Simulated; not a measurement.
CeTe$_{3}$: geometry relaxation (part 1 of 2)

System: CeTe$_{3}$ (8 atoms in the cell).
Method: DFT LDA, scalar-relativistic, plane waves, PAW, no spin polarisation.

The structure derives from an entry of the Crystallography Open Database. It belongs to a series of runs on one base structure; here: volume × 1.02. Figures and captions count atoms from 1; the log counts them from 0 in places.

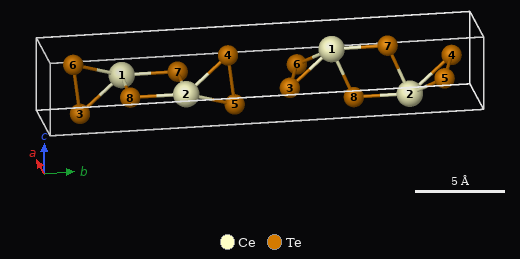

*The structure as given in the input (ball-and-stick view of the cell 2 times as large as that of the calculation, set on its symmetry axes, seen at an oblique angle; atoms are numbered from 1 in the order of the input). An atom can appear more than once, as a periodic image.*

Near neighbours in the periodic cell (some may lie outside the picture): Ce has 9 Te at 3.20 to 3.24 Å; Te has 2 Ce at 3.24 Å and 4 Te at 3.08 Å; Te has 5 Ce at 3.20 to 3.22 Å.

**Input**
```yaml
crystal:
  lattice:
    - [4.3542448056, 0.0, 0.0]
    - [0.0, 12.4754651495, 2.1767590569]
    - [0.0, -12.4754651495, 2.1767590569]
  atoms:
    - { symbol: Ce, position: [0.75, 0.0885204335, 0.7532295665] }
    - { symbol: Ce, position: [0.25, 0.7532295665, 0.0885204335] }
    - { symbol: Te, position: [0.25, 0.9922315464, 0.8495184536] }
    - { symbol: Te, position: [0.75, 0.8495184536, 0.9922315464] }
    - { symbol: Te, position: [0.25, 0.3491868666, 0.4925631334] }
    - { symbol: Te, position: [0.75, 0.4925631334, 0.3491868666] }
    - { symbol: Te, position: [0.75, 0.217701539, 0.624048461] }
    - { symbol: Te, position: [0.25, 0.624048461, 0.217701539] }
basis:
  ecutwfc: 420
  ecutrho_ratio: 4
kpoints:
  mp_grid: { grid: [6, 6, 6] }
hamiltonian:
  xc: lda
scf:
  occupations: { method: gaussian, width: 0.05 }
output:
  forces: true
  stress: true
  eigenvalues: true
relax:
  f_tol: 0.01
  max_steps: 40
  cell: { stress_tol: 0.1, fix: [volume] }
```

Launched with:
```bash
dft run input.yaml --threads 8 --pin off --max-ram 12288MiB --backend cpu --events-out ev --progress --plain --runs-dir out
```

**What the program printed**
```
basis.fft_grid_basis auto: the FFT boxes are laid along the combinations [[1, 0, 0], [0, 1, 1], [0, 0, 1]] of the cell's own vectors, 4.354, 4.354 and 12.664 Å long. The dense box has 30×30×90 points. Along the cell's own vectors, as sized, it would have 30×90×90, 3.00 times as many. Of the 8 symmetry operations that the crystal satisfies within crystal.symmetry.tolerance (time reversal apart; of a slab, those that keep its plane) the dense box along the cell's own vectors carries 8, and the one as laid loses 4 of those. basis.fft_grid_basis: typed keeps the cell's own vectors: state it where this run's energies or levels are differenced outside the engine with another run's, or held beside a run that keeps those vectors.
band count auto-derived: 79 (N_el = 120.0; filled up to band 60; 72 by the electrons, moments and atoms)
Engine: dft, aarch64-unknown-linux-gnu
Pseudopotentials: kind: paw
Pseudopotential: Ce, paw, valence charge 12, recommended cutoff 420 eV (normal), Ce.paw
Pseudopotential: Te, paw, valence charge 16, recommended cutoff 420 eV (normal), Te.paw
Functional definition: SPW92
  exchange = slater_x
  correlation = pw_c
Crystal: 8 atoms, lattice volume = 236.488 Å³
Basis set: ecut = 420 eV, 4633 PW (Γ), FFT grids on a1, a2+a3, a3
Bands: 79, of which v1, the nominal top of the filled ones, is band 60 counted from 1 (59 counted from 0)
Symmetry: 8 space group operations
Space group: Cmcm (ITA 63), of the structure as read, at distance tolerance 6.2e-5 Å
k-points: 52 of 216
Non-local potential: Ce, projectors of the file, l = 0: 3, l = 1: 2, l = 2: 2, l = 3: 3
Non-local potential: Te, projectors of the file, l = 0: 2, l = 1: 2, l = 2: 2, l = 3: 2
PAW form: soft (Blöchl's): semilocal exchange-correlation on the pseudo side does not see the compensation charge
PAW frozen core: Ce, regenerated for the run's functional, and the local potential with it (the file was generated under x = pbe(κ = 0.804, μ = 0.2195149727645171), c = pbe(β = 0.06672455060314922))
PAW frozen core: Te, regenerated for the run's functional, and the local potential with it (the file was generated under x = pbe(κ = 0.804, μ = 0.2195149727645171), c = pbe(β = 0.06672455060314922))
PAW one-centre angular grid: Ce, 590 points (default); XC on 64 Gauss nodes
PAW one-centre angular grid: Te, 590 points (default); XC on 64 Gauss nodes
Initial density: superposition of atomic densities (neutral atoms: chi_scale 0, normalization atom), corrected by the library's trained network
Initial wavefunctions: pseudopotential atomic-orbital guess
Functional: x = slater, c = lda
SCF iter   1: F=—  HF=-53766.146936 eV  |F-HF|=—  |Δ(HF+E_count)|=         —  Δρ=1.12e-2  dr2=2.79e-1  ethr=1.77e-3  ⟨swp⟩=6.1  Hψ=16277  notcnv=0  defer=6
preconditioner: auto → Kerker (q_TF=auto, 2.437 Å⁻¹)  [metal: Δε(μ)=0.039 eV  Ē_g=8.492 eV  σ=0.050 eV  W_gap=0.41  n_scr=62 (ndim 8)  ℏωp=18.1 eV  f_vac=0.001  D(μ)=19.24/eV (n_scr^D=232)]
SCF iter   2: F=—  HF=-53766.132315 eV  |F-HF|=—  |Δ(HF+E_count)|=   1.46e-2  Δρ=5.78e-3  dr2=7.58e-2  ethr=2.33e-4  ⟨swp⟩=2.0  Hψ=5275  notcnv=0  defer=209
SCF iter   3: F=—  HF=-53766.127959 eV  |F-HF|=—  |Δ(HF+E_count)|=   4.36e-3  Δρ=8.23e-4  dr2=3.21e-3  ethr=6.32e-5  ⟨swp⟩=2.0  Hψ=4509  notcnv=0  defer=209
SCF iter   4: F=—  HF=-53766.127829 eV  |F-HF|=—  |Δ(HF+E_count)|=   1.30e-4  Δρ=6.86e-4  dr2=1.15e-3  ethr=2.68e-6  ⟨swp⟩=2.4  Hψ=5648  notcnv=0  defer=209
SCF iter   5: F=—  HF=-53766.127528 eV  |F-HF|=—  |Δ(HF+E_count)|=   3.01e-4  Δρ=2.33e-4  dr2=3.48e-4  ethr=9.55e-7  ⟨swp⟩=2.0  Hψ=4541  notcnv=0  defer=209
SCF iter   6: F=—  HF=-53766.127478 eV  |F-HF|=—  |Δ(HF+E_count)|=   4.97e-5  Δρ=8.58e-5  dr2=1.52e-4  ethr=2.90e-7  ⟨swp⟩=1.2  Hψ=3865  notcnv=0  defer=209
SCF iter   7: F=—  HF=-53766.127458 eV  |F-HF|=—  |Δ(HF+E_count)|=   2.00e-5  Δρ=3.97e-5  dr2=3.40e-5  ethr=1.26e-7  ⟨swp⟩=2.0  Hψ=4580  notcnv=0  defer=209
SCF iter   8: F=—  HF=-53766.127424 eV  |F-HF|=—  |Δ(HF+E_count)|=   3.44e-5  Δρ=6.85e-5  dr2=8.57e-6  ethr=2.83e-8  ⟨swp⟩=2.0  Hψ=4543  notcnv=0  defer=210
SCF iter   9: F=—  HF=-53766.127421 eV  |F-HF|=—  |Δ(HF+E_count)|=   2.95e-6  Δρ=1.46e-5  dr2=1.82e-6  ethr=7.14e-9  ⟨swp⟩=1.9  Hψ=4473  notcnv=0  defer=214
SCF iter  10: F=—  HF=-53766.127421 eV  |F-HF|=—  |Δ(HF+E_count)|=   1.69e-7  Δρ=4.90e-6  dr2=1.49e-7  ethr=1.51e-9  ⟨swp⟩=2.0  Hψ=4208  notcnv=0  defer=214
SCF iter  11: F=-53766.127421 eV  HF=-53766.127421 eV  |F-HF|=1.31e-8  |Δ(HF+E_count)|=   2.53e-8  Δρ=1.74e-6  dr2=2.12e-8  ethr=8.33e-11  ⟨swp⟩=9.5  Hψ=15671  notcnv=0
SCF 1 converged in 11 iterations: F = -53766.127421 eV  dr2 = 2.12e-8
  greatest PAW one-centre occupation: 0.999 electrons in one spin orbital (limit 2), on the Te atom at site 5 (counted from 0), in its partial waves of l = 2
relax step   1: F+E_penalty+E_count = -53766.12742056 eV  Δ(F+E_penalty+E_count) = +0.000e0 eV  max|allowed force component| = 7.318e-2 eV/Å  Δτ_max = 0.0000 Å  P = -1.264 GPa  Ω = 236.488 Å³  fix = [volume]  reactions: volume -1.264 GPa  (11 SCF iters, dr2 threshold 1.00e-7 eV, accepted)
Basis set: ecut = 420 eV, 4603 PW (Γ), FFT grids on a1, a2+a3, a3
Initial density: handed on by an earlier stage of this run
Initial wavefunctions: those handed on with the density
iter 1 solved again at ethr=1.13e-4 eV; its pass at ethr=3.10e-3 eV (dr2=1.35e-1 eV) is discarded
SCF iter   1: F=—  HF=-53766.161155 eV  |F-HF|=—  |Δ(HF+E_count)|=         —  Δρ=5.87e-3  dr2=1.32e-1  ethr=1.13e-4  ⟨swp⟩=1.9  Hψ=19395  notcnv=0
preconditioner: auto → Kerker (q_TF=auto, 2.437 Å⁻¹)  [metal: Δε(μ)=0.043 eV  Ē_g=8.621 eV  σ=0.050 eV  W_gap=0.45  n_scr=62 (ndim 8)  ℏωp=18.1 eV  f_vac=0.004  D(μ)=16.88/eV (n_scr^D=204)]
SCF iter   2: F=—  HF=-53766.133581 eV  |F-HF|=—  |Δ(HF+E_count)|=   2.76e-2  Δρ=2.78e-3  dr2=4.17e-2  ethr=1.10e-4  ⟨swp⟩=2.9  Hψ=7497  notcnv=0
SCF iter   3: F=—  HF=-53766.123650 eV  |F-HF|=—  |Δ(HF+E_count)|=   9.93e-3  Δρ=7.28e-4  dr2=4.46e-3  ethr=3.47e-5  ⟨swp⟩=2.1  Hψ=7767  notcnv=0
SCF iter   4: F=—  HF=-53766.123144 eV  |F-HF|=—  |Δ(HF+E_count)|=   5.06e-4  Δρ=9.88e-4  dr2=1.65e-3  ethr=3.71e-6  ⟨swp⟩=2.0  Hψ=5239  notcnv=0
SCF iter   5: F=—  HF=-53766.122481 eV  |F-HF|=—  |Δ(HF+E_count)|=   6.63e-4  Δρ=2.82e-4  dr2=4.27e-4  ethr=1.38e-6  ⟨swp⟩=2.0  Hψ=4595  notcnv=0
SCF iter   6: F=—  HF=-53766.122384 eV  |F-HF|=—  |Δ(HF+E_count)|=   9.72e-5  Δρ=8.43e-5  dr2=7.37e-5  ethr=3.56e-7  ⟨swp⟩=2.0  Hψ=4905  notcnv=0
SCF iter   7: F=—  HF=-53766.122348 eV  |F-HF|=—  |Δ(HF+E_count)|=   3.58e-5  Δρ=2.36e-5  dr2=1.79e-5  ethr=6.15e-8  ⟨swp⟩=2.0  Hψ=4920  notcnv=0
SCF iter   8: F=—  HF=-53766.122347 eV  |F-HF|=—  |Δ(HF+E_count)|=   1.37e-6  Δρ=1.23e-5  dr2=4.08e-6  ethr=1.49e-8  ⟨swp⟩=1.9  Hψ=4856  notcnv=0
SCF iter   9: F=—  HF=-53766.122346 eV  |F-HF|=—  |Δ(HF+E_count)|=   4.46e-7  Δρ=1.06e-5  dr2=6.48e-7  ethr=3.40e-9  ⟨swp⟩=2.0  Hψ=6054  notcnv=0
SCF iter  10: F=—  HF=-53766.122346 eV  |F-HF|=—  |Δ(HF+E_count)|=   3.18e-8  Δρ=1.53e-5  dr2=3.30e-7  ethr=2.79e-10  ⟨swp⟩=5.9  Hψ=16701  notcnv=0
SCF iter  11: F=-53766.122346 eV  HF=-53766.122346 eV  |F-HF|=2.53e-8  |Δ(HF+E_count)|=   1.48e-7  Δρ=3.31e-6  dr2=4.27e-8  ethr=2.75e-10  ⟨swp⟩=4.8  Hψ=12453  notcnv=0
the search or the solves at the SCF's close seem to have found levels that the self-consistency loop had missed (the run counts 2). By its estimate they hold under 1e-12 electrons; where the run keeps them, the occupations were computed again with them
SCF 2 converged in 11 iterations: F = -53766.122346 eV  dr2 = 4.27e-8
relax step   2: F+E_penalty+E_count = -53766.12234602 eV  Δ(F+E_penalty+E_count) = +5.075e-3 eV  max|allowed force component| = 1.245e-1 eV/Å  Δτ_max = 0.1049 Å  P = +0.028 GPa  Ω = 236.488 Å³  energy of the carried Pulay correction = +3.954e-17 eV  fix = [volume]  (11 SCF iters, dr2 threshold 3.35e-7 eV, rejected (line search))
iter 1 solved again at ethr=3.33e-5 eV; its pass at ethr=3.10e-3 eV (dr2=4.00e-2 eV) is discarded
SCF iter   1: F=—  HF=-53766.146724 eV  |F-HF|=—  |Δ(HF+E_count)|=         —  Δρ=3.31e-3  dr2=4.09e-2  ethr=3.33e-5  ⟨swp⟩=2.4  Hψ=17652  notcnv=0
preconditioner: auto → Kerker (q_TF=auto, 2.437 Å⁻¹)  [metal: Δε(μ)=0.028 eV  Ē_g=8.592 eV  σ=0.050 eV  W_gap=0.31  n_scr=62 (ndim 8)  ℏωp=18.1 eV  f_vac=0.001  D(μ)=17.61/eV (n_scr^D=204)]
SCF iter   2: F=—  HF=-53766.138343 eV  |F-HF|=—  |Δ(HF+E_count)|=   8.38e-3  Δρ=1.54e-3  dr2=1.27e-2  ethr=3.33e-5  ⟨swp⟩=2.7  Hψ=7074  notcnv=0
SCF iter   3: F=—  HF=-53766.135391 eV  |F-HF|=—  |Δ(HF+E_count)|=   2.95e-3  Δρ=4.13e-4  dr2=1.33e-3  ethr=1.06e-5  ⟨swp⟩=2.0  Hψ=7171  notcnv=0
SCF iter   4: F=—  HF=-53766.135285 eV  |F-HF|=—  |Δ(HF+E_count)|=   1.06e-4  Δρ=6.08e-4  dr2=5.71e-4  ethr=1.11e-6  ⟨swp⟩=2.0  Hψ=4930  notcnv=0
SCF iter   5: F=—  HF=-53766.135042 eV  |F-HF|=—  |Δ(HF+E_count)|=   2.43e-4  Δρ=1.46e-4  dr2=1.14e-4  ethr=4.76e-7  ⟨swp⟩=2.0  Hψ=4563  notcnv=0
SCF iter   6: F=—  HF=-53766.135016 eV  |F-HF|=—  |Δ(HF+E_count)|=   2.58e-5  Δρ=4.48e-5  dr2=1.62e-5  ethr=9.46e-8  ⟨swp⟩=2.0  Hψ=4930  notcnv=0
SCF iter   7: F=—  HF=-53766.135014 eV  |F-HF|=—  |Δ(HF+E_count)|=   1.76e-6  Δρ=3.15e-5  dr2=3.65e-6  ethr=1.35e-8  ⟨swp⟩=2.0  Hψ=4804  notcnv=0
SCF iter   8: F=—  HF=-53766.134978 eV  |F-HF|=—  |Δ(HF+E_count)|=   3.65e-5  Δρ=2.61e-5  dr2=2.25e-6  ethr=3.05e-9  ⟨swp⟩=2.0  Hψ=4537  notcnv=0
SCF iter   9: F=—  HF=-53766.134977 eV  |F-HF|=—  |Δ(HF+E_count)|=   4.09e-7  Δρ=8.80e-6  dr2=8.63e-7  ethr=1.88e-9  ⟨swp⟩=1.0  Hψ=4108  notcnv=0
SCF iter  10: F=—  HF=-53766.134977 eV  |F-HF|=—  |Δ(HF+E_count)|=   1.05e-7  Δρ=2.70e-6  dr2=1.23e-7  ethr=7.19e-10  ⟨swp⟩=1.9  Hψ=4277  notcnv=0
SCF iter  11: F=—  HF=-53766.134977 eV  |F-HF|=—  |Δ(HF+E_count)|=   1.51e-8  Δρ=1.06e-6  dr2=1.45e-8  ethr=1.02e-10  ⟨swp⟩=2.0  Hψ=4545  notcnv=0
SCF iter  12: F=—  HF=-53766.134977 eV  |F-HF|=—  |Δ(HF+E_count)|=   1.36e-9  Δρ=3.07e-7  dr2=3.87e-10  ethr=1.21e-11  ⟨swp⟩=2.0  Hψ=5189  notcnv=0
SCF iter  13: F=-53766.134977 eV  HF=-53766.134977 eV  |F-HF|=2.40e-10  |Δ(HF+E_count)|=  5.09e-11  Δρ=3.23e-7  dr2=1.39e-10  ethr=1.00e-12  ⟨swp⟩=4.6  Hψ=14287  notcnv=0
SCF 3 converged in 13 iterations: F = -53766.134977 eV  dr2 = 1.39e-10
relax step   3: F+E_penalty+E_count = -53766.13497714 eV  Δ(F+E_penalty+E_count) = -7.557e-3 eV  max|allowed force component| = 8.434e-3 eV/Å  Δτ_max = 0.0476 Å  P = -0.686 GPa  Ω = 236.488 Å³  energy of the carried Pulay correction = -9.885e-18 eV  fix = [volume]  reactions: volume -0.686 GPa  (13 SCF iters, accepted)
Initial wavefunctions: pseudopotential atomic-orbital guess (no wavefunctions were taken with the density)
iter 1 solved again at ethr=4.96e-7 eV; its pass at ethr=3.10e-3 eV (dr2=5.95e-4 eV) is discarded
SCF iter   1: F=—  HF=-53766.134995 eV  |F-HF|=—  |Δ(HF+E_count)|=         —  Δρ=1.11e-4  dr2=6.28e-7  ethr=4.96e-7  ⟨swp⟩=3.1  Hψ=27016  notcnv=0
eigensolver tolerance schedule: the retry pair's looser diagonalisation over-reported the residual by 947.71 of it (diagonalisation noise at 0.18 of the residual, at the tolerance the schedule requests for it); recorded, not acted on — ethr = c·dr2/N_el stays at c = 1.0e-1
preconditioner: auto → Kerker (q_TF=auto, 2.437 Å⁻¹)  [metal: Δε(μ)=0.034 eV  Ē_g=8.592 eV  σ=0.050 eV  W_gap=0.37  n_scr=62 (ndim 8)  ℏωp=18.1 eV  f_vac=0.001  D(μ)=17.60/eV (n_scr^D=204)]
SCF iter   2: F=—  HF=-53766.134977 eV  |F-HF|=—  |Δ(HF+E_count)|=   1.83e-5  Δρ=5.63e-5  dr2=1.63e-7  ethr=5.23e-10  ⟨swp⟩=3.0  Hψ=8575  notcnv=0
SCF iter   3: F=—  HF=-53766.134983 eV  |F-HF|=—  |Δ(HF+E_count)|=   6.11e-6  Δρ=4.80e-6  dr2=6.84e-9  ethr=1.36e-10  ⟨swp⟩=2.0  Hψ=5000  notcnv=0
SCF iter   4: F=—  HF=-53766.134983 eV  |F-HF|=—  |Δ(HF+E_count)|=   3.19e-8  Δρ=7.76e-7  dr2=8.52e-10  ethr=5.70e-12  ⟨swp⟩=2.0  Hψ=7171  notcnv=0
SCF iter   5: F=—  HF=-53766.134983 eV  |F-HF|=—  |Δ(HF+E_count)|=  5.97e-10  Δρ=3.84e-7  dr2=2.28e-10  ethr=1.00e-12  ⟨swp⟩=2.0  Hψ=7146  notcnv=0
SCF iter   6: F=-53766.134983 eV  HF=-53766.134983 eV  |F-HF|=0.00e0  |Δ(HF+E_count)|=  2.62e-10  Δρ=7.61e-8  dr2=5.41e-12  ethr=1.00e-12  ⟨swp⟩=4.9  Hψ=14786  notcnv=0
SCF 4 converged in 6 iterations: F = -53766.134983 eV  dr2 = 5.41e-12
relax step   4: F+E_penalty+E_count = -53766.13498320 eV  Δ(F+E_penalty+E_count) = -6.061e-6 eV  max|allowed force component| = 8.434e-3 eV/Å  Δτ_max = 0.0000 Å  P = -0.686 GPa  Ω = 236.488 Å³  fix = [volume]  reactions: volume -0.686 GPa  stress off target by 4.20e-2 GPa on what of the cell is left free  SCF on the basis re-selected at this cell (its energy is not comparable with the rows above)  (6 SCF iters)
```

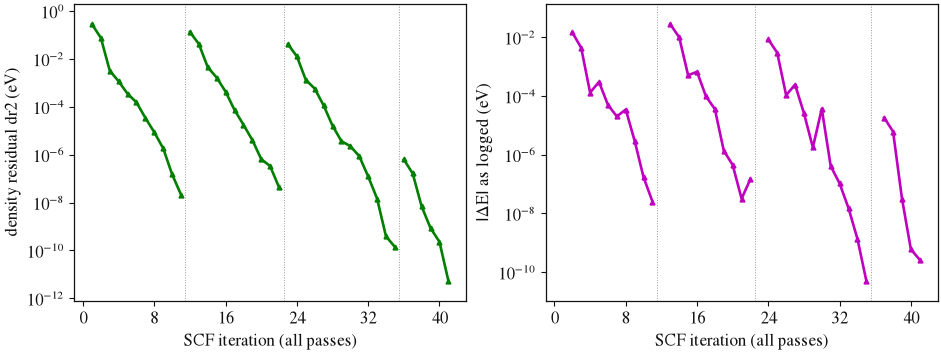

*Convergence of the self-consistent field: density residual dr2 and size of the energy change against the SCF iteration. The dotted lines part the SCF passes of the relaxation: geometry steps, rejected trials and re-solves on a re-selected basis.*

The passes take 11, 11, 13 and 6 iterations.

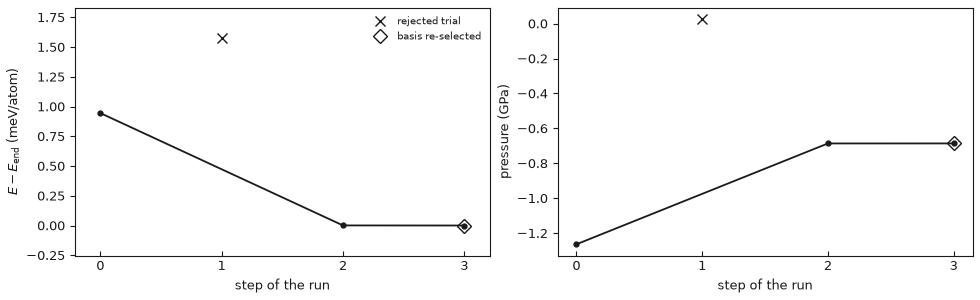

*Progress of the relaxation, step by step (the first geometry is step 0 here and step 1 in the log).*

The LDA fixed-volume relaxation behind this (8 atoms in its input) took 36 s on 8 threads of Arm Neoverse V2, with a peak memory of 1.5 GiB. The host was shared, and the program was a development build.
